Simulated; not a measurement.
**V_Na (site 1) in Na3BrO (Pm-3m), charge 0**

Wanted: the geometry of V_Na (site 1) at charge 0 in Na3BrO (Pm-3m), and the states that it brings. We take a cell of 60 host atoms with 1 Na taken out.

Main program and level: unnamed code; plane-wave PAW DFT, PBEsol; relaxation and single points of a defect supercell.

### Step 1. The starting structure

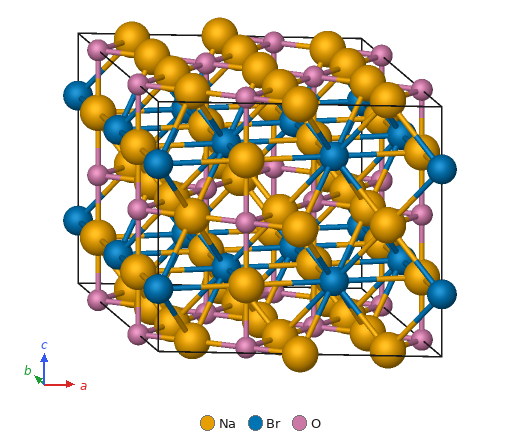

Start, viewed slightly off an axis; sodium orange, bromine blue, oxygen pink. Some periodic images of atoms are drawn too.

The cell holds 59 atoms: 35 Na, 12 Br and 12 O. Cell: a = 10.156 Å, b = 12.847 Å, c = 9.084 Å, α = 90.0°, β = 90.0°, γ = 108.4°. It derives from Na3BrO (space group Pm-3m). Nearest the centre at fractional (0.500, 0.500, 0.250): O15 at 2.27 Å, O43 at 2.27 Å, Na4 at 3.21 Å, Na35 at 3.21 Å, Na5 at 3.21 Å, Na34 at 3.21 Å, Br56 at 3.21 Å, Br11 at 3.21 Å.

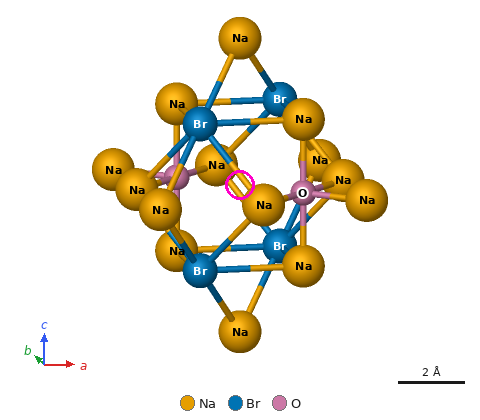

The atoms within 5 Å of the centre. A ring marks the centre wherever it is empty.

As a file:

```xyz
59
Lattice="9.0841 4.5420 0.0000 -9.0841 9.0841 0.0000 0.0000 0.0000 9.0841" Properties=species:S:1:pos:R:3 pbc="T T T"
Na    0.0000    2.2710    2.2710
Na    4.5420    2.2710    2.2710
Na    4.5420    6.8130    2.2710
Na   -2.2710    4.5420    2.2710
Na    2.2710    4.5420    2.2710
Na    6.8130    4.5420    2.2710
Na   -2.2710    2.2710    0.0000
Na    2.2710    2.2710    0.0000
Na    2.2710    6.8130    0.0000
Br    0.0000    0.0000    0.0000
Br    0.0000    4.5420    0.0000
Br    4.5420    4.5420    0.0000
O    -2.2710    2.2710    2.2710
O     2.2710    2.2710    2.2710
O     2.2710    6.8130    2.2710
Na    0.0000    2.2710    6.8130
Na    4.5420    2.2710    6.8130
Na    4.5420    6.8130    6.8130
Na   -2.2710    4.5420    6.8130
Na    2.2710    4.5420    6.8130
Na    6.8130    4.5420    6.8130
Na   -2.2710    2.2710    4.5420
Na    2.2710    2.2710    4.5420
Na    2.2710    6.8130    4.5420
Br    0.0000    0.0000    4.5420
Br    0.0000    4.5420    4.5420
Br    4.5420    4.5420    4.5420
O    -2.2710    2.2710    6.8130
O     2.2710    2.2710    6.8130
O     2.2710    6.8130    6.8130
Na   -4.5420    6.8130    2.2710
Na    0.0000   11.3551    2.2710
Na   -6.8130    9.0841    2.2710
Na   -2.2710    9.0841    2.2710
Na    2.2710    9.0841    2.2710
Na   -6.8130    6.8130    0.0000
Na   -2.2710    6.8130    0.0000
Na   -2.2710   11.3551    0.0000
Br   -4.5420    4.5420    0.0000
Br   -4.5420    9.0841    0.0000
Br    0.0000    9.0841    0.0000
O    -6.8130    6.8130    2.2710
O    -2.2710    6.8130    2.2710
O    -2.2710   11.3551    2.2710
Na   -4.5420    6.8130    6.8130
Na    0.0000    6.8130    6.8130
Na    0.0000   11.3551    6.8130
Na   -6.8130    9.0841    6.8130
Na   -2.2710    9.0841    6.8130
Na    2.2710    9.0841    6.8130
Na   -6.8130    6.8130    4.5420
Na   -2.2710    6.8130    4.5420
Na   -2.2710   11.3551    4.5420
Br   -4.5420    4.5420    4.5420
Br   -4.5420    9.0841    4.5420
Br    0.0000    9.0841    4.5420
O    -6.8130    6.8130    6.8130
O    -2.2710    6.8130    6.8130
O    -2.2710   11.3551    6.8130
```

Known beforehand: the electronic dielectric constant, 3.26, and the static one, 9.40, from a response run on this crystal (DFPT, PBEsol) at that run's own cell.

The cell's shortest repeat is 9.1 Å.

Spin is on, and the cell's moment is fixed at 1 μB.

### Step 2. Relaxation, PBEsol

Each atom starts 0.05 Å or so off its site in a random direction: a symmetric start keeps its symmetry, and would miss off-centre moves and Jahn–Teller distortions. Forces are taken at one point at (¼, ¼, ¼). The electron count is odd, so at least one spin is unpaired; this run locks the moment at 1 μB.

File q0_M1.relax/input.yaml:

```yaml
crystal:
  lattice:
    - [9.08406599, 4.54203299, 0.0]
    - [-4.54203299, 4.54203299, 0.0]
    - [0.0, 0.0, 4.54203299]
  atoms:
    - { symbol: Na, position: [0.16666667, 0.33333333, 0.5] }
    - { symbol: Na, position: [0.5, 0.0, 0.5] }
    - { symbol: Na, position: [0.83333333, 0.66666667, 0.5] }
    - { symbol: Na, position: [0.16666667, 0.83333333, 0.5] }
    - { symbol: Na, position: [0.5, 0.5, 0.5] }
    - { symbol: Na, position: [0.83333333, 0.16666667, 0.5] }
    - { symbol: Na, position: [0.0, 0.5, 0.0] }
    - { symbol: Na, position: [0.33333333, 0.16666667, 0.0] }
    - { symbol: Na, position: [0.66666667, 0.83333333, 0.0] }
    - { symbol: Br, position: [0.0, 0.0, 0.0] }
    - { symbol: Br, position: [0.33333333, 0.66666667, 0.0] }
    - { symbol: Br, position: [0.66666667, 0.33333333, 0.0] }
    - { symbol: O, position: [0.0, 0.5, 0.5] }
    - { symbol: O, position: [0.33333333, 0.16666667, 0.5] }
    - { symbol: O, position: [0.66666667, 0.83333333, 0.5] }
  supercell: [1, 2, 2]
  defects: [{ vacancy: 31 }]
basis:
  ecutwfc: 420
  xc_grid: 2
hamiltonian:
  xc: pbesol
kpoints:
  mp_grid: { grid: [1, 1, 1], shift: [0.25, 0.25, 0.25] }
magnetization:
  spin_polarized: true
  initial_magnetization: 1
  spin_locking: { lock_magnetization: hard }
scf:
  occupations: { method: fixed }
  max_iter: 100
output:
  forces: true
  charged_corrections: { epsilon: 3.26, static_epsilon: 9.4 }
relax:
  f_tol: 0.02
  max_steps: 80
  random_displacement: { amplitude: 0.05, seed: 2426 }
checkpoint:
  write: "../q0_M1.relax.run"
  compress: false
  write_wavefunctions: true
  write_every: 100000
```

Started as:

```bash
> dft run input.yaml --threads 4 --pin off --max-ram 7536MiB --backend cpu --events-out ev --progress --plain --runs-dir out
```

Numbers of over 12 decimals in the logs are rounded to 6 here.

The program printed:

```text
[... repeated set-up lines and file paths are left out, and long positions are rounded to six places ...]
Engine: dft, x86_64-unknown-linux-gnu
Pseudopotentials: kind: paw
Pseudopotential: Na, paw, valence charge 9, recommended cutoff 420 eV (normal), Na.paw
Pseudopotential: Br, paw, valence charge 7, recommended cutoff 420 eV (normal), Br.paw
Pseudopotential: O, paw, valence charge 6, recommended cutoff 420 eV (normal), O.paw
Functional definition: PBEsol
  exchange = pbesol_x
  correlation = pbesol_c
Crystal: 59 atoms, lattice volume = 1124.429 Å³
Basis set: ecut = 420 eV, 22007 PW (Γ), exchange–correlation on 144×180×128 points (8 copies of the dense FFT grid, shifted against one another)
Bands: 295, of which v1, the nominal top of the filled ones, is band 236 counted from 1 (235 counted from 0)
Symmetry: 1 space group operations
k-points: 1
Non-local potential: Na, projectors of the file, l = 0: 3, l = 1: 2, l = 2: 1
Non-local potential: Br, projectors of the file, l = 0: 2, l = 1: 2, l = 2: 2
Non-local potential: O, projectors of the file, l = 0: 2, l = 1: 2, l = 2: 1
PAW form: soft (Blöchl's): semilocal exchange-correlation on the pseudo side does not see the compensation charge
PAW frozen core: Na, regenerated for the run's functional, and the local potential with it (the file was generated under x = pbe(κ = 0.804, μ = 0.219515), c = pbe(β = 0.066725))
PAW frozen core: Br, regenerated for the run's functional, and the local potential with it (the file was generated under x = pbe(κ = 0.804, μ = 0.219515), c = pbe(β = 0.066725))
PAW frozen core: O, regenerated for the run's functional, and the local potential with it (the file was generated under x = pbe(κ = 0.804, μ = 0.219515), c = pbe(β = 0.066725))
PAW one-centre angular grid: Na, 110 points (default); XC on 64 Gauss nodes
PAW one-centre angular grid: Br, 110 points (default); XC on 64 Gauss nodes
PAW one-centre angular grid: O, 110 points (default); XC on 64 Gauss nodes
Initial density: superposition of atomic densities (chi_scale 0.1, normalization cell, long waves kept (reshape's long-wave potential 0.25 eV rms))
Starting moments: Σ|m| = 1 μB on 59 of 59 sites
Initial wavefunctions: pseudopotential atomic-orbital guess
Functional: x = pbesol(κ = 0.804, μ = 0.123457), c = pbesol(β = 0.046)
SCF iter   1: F=—  HF=-91302.053473 eV  |F-HF|=—  |Δ(HF+E_count)|=         —  Δρ=4.13e-2 (↑3.50e-2 ↓4.13e-2)  dr2=7.37e1  dr2_m=6.89e-1  M=1.000 μB ∫|m|=1.057 μB  β_m=0.30  ethr=3.10e-3  ⟨swp⟩=5.0  Hψ=1951  notcnv=0  defer=112
preconditioner: auto → Resta (q_TF=auto, 2.360 Å⁻¹)  ε∞=3.5  [insulator: Δε(μ)=0.176 eV  Ē_g=9.103 eV  n_scr=252 (ndim 8)  ℏωp=14.4 eV  f_vac=0.004  ε∞_Penn≈3.5]
spin=Collinear: Resta preconditioning applied to the charge; magnetization (m = ρ↑ − ρ↓) channel mixes plain (no charge-response kernel on spin).
SCF iter   2: F=—  HF=-91285.244104 eV  |F-HF|=—  |Δ(HF+E_count)|=    1.68e1  Δρ=2.91e-2 (↑2.07e-2 ↓2.91e-2)  dr2=3.55e1  dr2_m=8.21e-1  M=1.000 μB ∫|m|=1.093 μB  β_m=0.45  ethr=3.10e-3  ⟨swp⟩=2.5  Hψ=964  notcnv=0  defer=112
SCF iter   3: F=—  HF=-91277.983501 eV  |F-HF|=—  |Δ(HF+E_count)|=    7.26e0  Δρ=2.55e-2 (↑1.31e-2 ↓2.55e-2)  dr2=2.21e1  dr2_m=7.10e-1  M=1.000 μB ∫|m|=1.113 μB  β_m=0.45  ethr=3.10e-3  ⟨swp⟩=4.0  Hψ=1138  notcnv=0  defer=112
SCF iter   4: F=—  HF=-91273.202576 eV  |F-HF|=—  |Δ(HF+E_count)|=    4.78e0  Δρ=1.62e-2 (↑5.03e-3 ↓1.62e-2)  dr2=6.10e0  dr2_m=6.01e-1  M=1.000 μB ∫|m|=1.131 μB  β_m=0.65  ethr=3.10e-3  ⟨swp⟩=2.0  Hψ=826  notcnv=0  defer=114
SCF iter   5: F=—  HF=-91272.490209 eV  |F-HF|=—  |Δ(HF+E_count)|=   7.12e-1  Δρ=1.57e-2 (↑2.32e-3 ↓1.57e-2)  dr2=4.47e0  dr2_m=6.32e-1  M=1.000 μB ∫|m|=1.194 μB  β_m=0.63  ethr=1.29e-3  ⟨swp⟩=2.0  Hψ=730  notcnv=0  defer=115
SCF iter   6: F=—  HF=-91272.702251 eV  |F-HF|=—  |Δ(HF+E_count)|=   2.12e-1  Δρ=1.72e-2 (↑2.81e-3 ↓1.72e-2)  dr2=6.55e0  dr2_m=6.20e-1  M=1.000 μB ∫|m|=1.255 μB  β_m=0.43  ethr=9.49e-4  ⟨swp⟩=2.0  Hψ=614  notcnv=0  defer=115
SCF iter   7: F=—  HF=-91272.306751 eV  |F-HF|=—  |Δ(HF+E_count)|=   3.96e-1  Δρ=9.67e-3 (↑1.22e-3 ↓9.67e-3)  dr2=1.80e0  dr2_m=2.33e-1  M=1.000 μB ∫|m|=1.171 μB  β_m=0.72  ethr=9.49e-4  ⟨swp⟩=2.0  Hψ=637  notcnv=0  defer=112
SCF iter   8: F=—  HF=-91272.337467 eV  |F-HF|=—  |Δ(HF+E_count)|=   3.07e-2  Δρ=8.13e-3 (↑2.01e-3 ↓8.13e-3)  dr2=1.41e0  dr2_m=1.39e-1  M=1.000 μB ∫|m|=1.142 μB  β_m=0.60  ethr=3.81e-4  ⟨swp⟩=2.0  Hψ=629  notcnv=0  defer=115
SCF iter   9: F=—  HF=-91272.350797 eV  |F-HF|=—  |Δ(HF+E_count)|=   1.33e-2  Δρ=1.26e-2 (↑8.87e-4 ↓1.26e-2)  dr2=2.94e0  dr2_m=4.07e-1  M=1.000 μB ∫|m|=1.199 μB  β_m=0.50  ethr=2.99e-4  ⟨swp⟩=2.0  Hψ=648  notcnv=0  defer=115
SCF iter  10: F=—  HF=-91272.281795 eV  |F-HF|=—  |Δ(HF+E_count)|=   6.90e-2  Δρ=6.00e-3 (↑6.28e-4 ↓6.00e-3)  dr2=6.60e-1  dr2_m=9.18e-2  M=1.000 μB ∫|m|=1.139 μB  β_m=0.56  ethr=2.99e-4  ⟨swp⟩=1.5  Hψ=481  notcnv=0  defer=110
SCF iter  11: F=—  HF=-91272.282883 eV  |F-HF|=—  |Δ(HF+E_count)|=   1.09e-3  Δρ=8.20e-3 (↑3.00e-4 ↓8.20e-3)  dr2=1.25e0  dr2_m=1.71e-1  M=1.000 μB ∫|m|=1.150 μB  β_m=0.44  ethr=1.40e-4  ⟨swp⟩=1.5  Hψ=484  notcnv=0  defer=110
SCF iter  12: F=—  HF=-91272.278027 eV  |F-HF|=—  |Δ(HF+E_count)|=   4.86e-3  Δρ=5.69e-3 (↑1.88e-4 ↓5.69e-3)  dr2=6.02e-1  dr2_m=8.25e-2  M=1.000 μB ∫|m|=1.137 μB  β_m=0.36  ethr=1.40e-4  ⟨swp⟩=1.0  Hψ=555  notcnv=0  defer=110
SCF iter  13: F=—  HF=-91272.271701 eV  |F-HF|=—  |Δ(HF+E_count)|=   6.33e-3  Δρ=2.09e-3 (↑2.25e-4 ↓2.09e-3)  dr2=8.31e-2  dr2_m=1.07e-2  M=1.000 μB ∫|m|=1.125 μB  β_m=0.32  ethr=1.28e-4  ⟨swp⟩=1.0  Hψ=480  notcnv=0  defer=110
SCF iter  14: F=—  HF=-91272.269068 eV  |F-HF|=—  |Δ(HF+E_count)|=   2.63e-3  Δρ=1.82e-3 (↑1.01e-4 ↓1.82e-3)  dr2=6.09e-2  dr2_m=8.47e-3  M=1.000 μB ∫|m|=1.122 μB  β_m=0.52  ethr=1.76e-5  ⟨swp⟩=1.5  Hψ=481  notcnv=0  defer=112
SCF iter  15: F=—  HF=-91272.269107 eV  |F-HF|=—  |Δ(HF+E_count)|=   3.93e-5  Δρ=2.48e-3 (↑1.56e-4 ↓2.48e-3)  dr2=1.11e-1  dr2_m=1.58e-2  M=1.000 μB ∫|m|=1.124 μB  β_m=0.46  ethr=1.29e-5  ⟨swp⟩=2.0  Hψ=518  notcnv=0  defer=112
SCF iter  16: F=—  HF=-91272.268937 eV  |F-HF|=—  |Δ(HF+E_count)|=   1.70e-4  Δρ=2.55e-3 (↑5.90e-5 ↓2.55e-3)  dr2=1.19e-1  dr2_m=1.67e-2  M=1.000 μB ∫|m|=1.124 μB  β_m=0.44  ethr=1.29e-5  ⟨swp⟩=1.5  Hψ=556  notcnv=0  defer=111
SCF iter  17: F=—  HF=-91272.268253 eV  |F-HF|=—  |Δ(HF+E_count)|=   6.84e-4  Δρ=1.28e-3 (↑6.01e-5 ↓1.28e-3)  dr2=3.00e-2  dr2_m=4.20e-3  M=1.000 μB ∫|m|=1.122 μB  β_m=0.36  ethr=1.29e-5  ⟨swp⟩=1.0  Hψ=480  notcnv=0  defer=111
[...]
SCF iter  10: F=—  HF=-91272.907784 eV  |F-HF|=—  |Δ(HF+E_count)|=   1.33e-3  Δρ=9.69e-4 (↑9.15e-5 ↓9.69e-4)  dr2=1.84e-2  dr2_m=2.33e-3  M=1.000 μB ∫|m|=1.128 μB  β_m=0.20  ethr=1.01e-5  ⟨swp⟩=1.0  Hψ=555  notcnv=0  defer=111
SCF iter  11: F=—  HF=-91272.907509 eV  |F-HF|=—  |Δ(HF+E_count)|=   2.76e-4  Δρ=1.21e-4 (↑4.32e-5 ↓1.21e-4)  dr2=2.90e-4  dr2_m=3.67e-5  M=1.000 μB ∫|m|=1.127 μB  β_m=0.31  ethr=3.91e-6  ⟨swp⟩=1.0  Hψ=480  notcnv=0  defer=110
SCF iter  12: F=—  HF=-91272.907514 eV  |F-HF|=—  |Δ(HF+E_count)|=   5.19e-6  Δρ=4.04e-4 (↑2.50e-5 ↓4.04e-4)  dr2=3.07e-3  dr2_m=4.12e-4  M=1.000 μB ∫|m|=1.127 μB  β_m=0.31  ethr=6.15e-8  ⟨swp⟩=2.0  Hψ=596  notcnv=0  defer=110
SCF iter  13: F=—  HF=-91272.907457 eV  |F-HF|=—  |Δ(HF+E_count)|=   5.67e-5  Δρ=1.55e-4 (↑1.18e-5 ↓1.55e-4)  dr2=4.47e-4  dr2_m=6.38e-5  M=1.000 μB ∫|m|=1.127 μB  β_m=0.27  ethr=6.15e-8  ⟨swp⟩=2.0  Hψ=522  notcnv=0  defer=110
SCF iter  14: F=—  HF=-91272.907446 eV  |F-HF|=—  |Δ(HF+E_count)|=   1.06e-5  Δρ=3.93e-5 (↑7.22e-6 ↓3.93e-5)  dr2=2.86e-5  dr2_m=4.31e-6  M=1.000 μB ∫|m|=1.127 μB  β_m=0.30  ethr=6.15e-8  ⟨swp⟩=1.0  Hψ=480  notcnv=0  defer=110
SCF iter  15: F=—  HF=-91272.908222 eV  |F-HF|=—  |Δ(HF+E_count)|=   7.76e-4  Δρ=2.92e-5 (↑3.97e-6 ↓2.92e-5)  dr2=1.59e-5  dr2_m=2.29e-6  M=1.000 μB ∫|m|=1.127 μB  β_m=0.29  ethr=6.06e-9  ⟨swp⟩=1.0  Hψ=480  notcnv=0  defer=110
SCF iter  16: F=—  HF=-91272.908222 eV  |F-HF|=—  |Δ(HF+E_count)|=   2.35e-8  Δρ=7.37e-6 (↑2.36e-6 ↓7.37e-6)  dr2=1.06e-6  dr2_m=1.35e-7  M=1.000 μB ∫|m|=1.127 μB  β_m=0.29  ethr=3.38e-9  ⟨swp⟩=1.0  Hψ=480  notcnv=0  defer=110
SCF iter  17: F=—  HF=-91272.908222 eV  |F-HF|=—  |Δ(HF+E_count)|=   5.92e-8  Δρ=5.67e-6 (↑1.05e-6 ↓5.67e-6)  dr2=5.69e-7  dr2_m=8.77e-8  M=1.000 μB ∫|m|=1.127 μB  β_m=0.31  ethr=2.25e-10  ⟨swp⟩=1.5  Hψ=489  notcnv=0  defer=110
SCF iter  18: F=—  HF=-91272.908222 eV  |F-HF|=—  |Δ(HF+E_count)|=   1.19e-8  Δρ=3.32e-6 (↑6.67e-7 ↓3.32e-6)  dr2=2.08e-7  dr2_m=2.67e-8  M=1.000 μB ∫|m|=1.127 μB  β_m=0.27  ethr=1.21e-10  ⟨swp⟩=1.0  Hψ=480  notcnv=0  defer=110
iter 19 did not close the SCF: its close was put off for a magnetic moment that had not settled (scf_convergence_deferred on its scf_iter line)
SCF iter  19: F=-91272.908222 eV  HF=-91272.908222 eV  |F-HF|=4.11e-8  |Δ(HF+E_count)|=   1.09e-9  Δρ=1.69e-6 (↑3.57e-7 ↓1.69e-6)  dr2=5.25e-8  dr2_m=7.27e-9  M=1.000 μB ∫|m|=1.127 μB  β_m=0.28  ethr=2.12e-11  ⟨swp⟩=2.5  Hψ=1071  notcnv=0
iter 20 did not close the SCF: its close was put off for a magnetic moment that had not settled (scf_convergence_deferred on its scf_iter line)
SCF iter  20: F=-91272.908222 eV  HF=-91272.908222 eV  |F-HF|=1.39e-8  |Δ(HF+E_count)|=   1.37e-9  Δρ=9.23e-7 (↑2.15e-7 ↓9.23e-7)  dr2=1.71e-8  dr2_m=2.12e-9  M=1.000 μB ∫|m|=1.127 μB  β_m=0.23  ethr=1.12e-11  ⟨swp⟩=1.0  Hψ=1080  notcnv=0
iter 21 did not close the SCF: its close was put off for a magnetic moment that had not settled (scf_convergence_deferred on its scf_iter line)
SCF iter  21: F=-91272.908222 eV  HF=-91272.908222 eV  |F-HF|=6.53e-9  |Δ(HF+E_count)|=  1.60e-10  Δρ=7.13e-7 (↑1.52e-7 ↓7.13e-7)  dr2=8.60e-9  dr2_m=1.39e-9  M=1.000 μB ∫|m|=1.127 μB  β_m=0.23  ethr=3.62e-12  ⟨swp⟩=1.0  Hψ=1078  notcnv=0
SCF iter  22: F=-91272.908222 eV  HF=-91272.908222 eV  |F-HF|=1.43e-9  |Δ(HF+E_count)|=  1.60e-10  Δρ=3.33e-7 (↑1.32e-7 ↓3.33e-7)  dr2=2.05e-9  dr2_m=3.23e-10  M=1.000 μB ∫|m|=1.127 μB  ethr=1.83e-12  ⟨swp⟩=1.0  Hψ=1078  notcnv=0
SCF 4 converged in 22 iterations: F = -91272.908222 eV  dr2 = 2.05e-9
relax step   4: F+E_penalty+E_count = -91272.90822210 eV  Δ(F+E_penalty+E_count) = -4.278e-3 eV  max|allowed force component| = 1.930e-2 eV/Å  Δτ_max = 0.0395 Å  (22 SCF iters, accepted)
NSCF: frozen V_eff on 1 k-points
the band table was solved once a step of the walk had ended and its energy, with any forces and stress, was formed, with the checks that follow a solve (2460 applications of the Hamiltonian). They found nothing against the state; [...]
SCF converged after 22 iterations
Stability checked in part: among states of this total moment the steps that led to this state did not find it unstable. No probe was made; neither looks for a lower state of another moment (fixed_total_moment; see scf.lower_state_search)
Magnetization: 1.0000 μB (236.0000 up, 235.0000 down)
Absolute magnetization: 1.1278 μB (∫|ρ↑−ρ↓|, with the PAW one-centre terms)
Spin contamination: 0.0042 ħ² per cell (⟨S²⟩ above its minimum at these occupations)
Per-site moments (μB) at R_I (Å): [(0.000674143, 0.928454), (0.000369797, 0.934998), (0.00385913, 0.904584), [... 56 left out ...]
Free energy (F): -91272.908222 eV
Harris-Foulkes:  -91272.908222 eV  (|F-HF|=1.43e-9)
Internal energy: -91272.908222 eV  (E = F + TS)
E sigma→0 (E₀):  -91272.908222 eV
Fermi energy:    3.280343 (↑ 3.240563, ↓ 3.280343) eV
--- Per-component energies (eV) ---
  E_band       = -7467.340474
  E_kinetic    = 7939.265997
  E_local      = -53224.265610  (includes V_loc(G=0)·N_el)
  E_nonlocal   = 5489.811398
  E_hartree    = 19190.965241
  E_xc         = -5379.547891
  E_vxc        = -4136.212288  (∫ρ·V_xc dr)
  E_paw        = -37123.711636  (= ΣΔE_a)
  E_vpaw       = -1917.898365  (= ΣTr[D̂ρ^β])
  E_aug_tail   = 0.028173  (compensation charges beyond the density's cutoff)
  E_ewald      = -28168.898874
  E_core_change = 3.444981  (= ΣΔE_core)
  E_smearing   = -0.000000  (= −TS)
  E_closure    = 0.000000  (closes the sum)
  Σ components = -91272.908222   (vs F -91272.908222, Δ=0.00e0)
--- Forces (eV/Å), atoms counted from 1 ---
  atom   1  Na    -0.00145257    -0.00267032    -0.00011708
  atom   2  Na    -0.00067517     0.00185319    -0.00115987
  [... 1 atom left out ...]
  atom   4  Na     0.00488950     0.00030080    -0.00412322
  atom   5  Na     0.00097729     0.00104060     0.00080893
  [... 5 atoms left out ...]
  atom  11  Br    -0.00390445     0.00033525     0.00317551
  [... 3 atoms left out ...]
  atom  15  O      0.01929665     0.00115802     0.00181873
  [... 10 atoms left out ...]
  atom  26  Br    -0.00102093    -0.00486248    -0.00243378
  [... 7 atoms left out ...]
  atom  34  Na    -0.00143701    -0.00299168    -0.00150666
  atom  35  Na    -0.00397792     0.00337672     0.00136310
  [... 5 atoms left out ...]
  atom  41  Br     0.00239745     0.00293928    -0.00017450
  [... 1 atom left out ...]
  atom  43  O     -0.01363285     0.00465488     0.00206037
  [... 12 atoms left out ...]
  atom  56  Br     0.00517290    -0.00069040    -0.00420035
  [... 3 atoms left out ...]
  max |Σ_I F_I| component: 3.98e-5 eV/Å
--- Band table (eV) ---
  k-point 0 ↑: bands = ["-46.6300", "-46.6267", "-46.6036", "-46.6023", [... 287 left out ...] "11.0001", "11.0870", "11.1433", "11.1614"]
  k-point 0 ↓: bands = ["-46.6301", "-46.6268", "-46.6042", "-46.6028", [... 287 left out ...] "11.0006", "11.0863", "11.1478", "11.1652"]
--- Relaxed structure (4 steps of the walk, 4 accepted, 0 SCFs on fresh bases) ---
  F+E_penalty+E_count = -91272.90822210 eV   max|allowed force component| = 1.930e-2 eV/Å
  atoms:
    - { symbol: Na, position: [0.163907, 0.161727, 0.250197] }
    - { symbol: Na, position: [0.499583, 0.000174, 0.250364] }
    [... 1 atom left out ...]
    - { symbol: Na, position: [0.185686, 0.412330, 0.250688] }
    - { symbol: Na, position: [0.494501, 0.255952, 0.250074] }
    [... 5 atoms left out ...]
    - { symbol: Br, position: [0.330764, 0.329602, -0.004883] }
    [... 3 atoms left out ...]
    - { symbol: O, position: [0.678340, 0.411209, 0.250116] }
    [... 10 atoms left out ...]
    - { symbol: Br, position: [0.330671, 0.330028, 0.505496] }
    [... 7 atoms left out ...]
    - { symbol: Na, position: [0.504828, 0.744542, 0.250353] }
    - { symbol: Na, position: [0.813401, 0.588154, 0.250052] }
    [... 5 atoms left out ...]
    - { symbol: Br, position: [0.668687, 0.670652, -0.004706] }
    [... 1 atom left out ...]
    - { symbol: O, position: [0.320773, 0.589302, 0.250410] }
    [... 12 atoms left out ...]
    - { symbol: Br, position: [0.668510, 0.670960, 0.505535] }
    [... 3 atoms left out ...]
```

Elapsed: 2.5 min, on 4 threads of Intel Xeon 6975P-C (Granite Rapids), shared host; peak memory 3.5 GiB; 9.6 min of CPU time.

[end of part 1 of 2]

[Logs are printed without paths, hosts, clocks, repeated set-up lines and the standing remarks that a program may print on its own settings, such as how far it seeks lower states.]

[Hosts, paths, dates, database ids (printed as entryN), source tags and the programs' standing remarks are cut or masked in the printed files.]

[A defect's name tells the site on which it was built; relaxed atoms can leave that site.]

[For some hosts the program warned that the k-mesh of the response run may be too coarse for force constants and the static dielectric constant; such warnings are not shown here.]
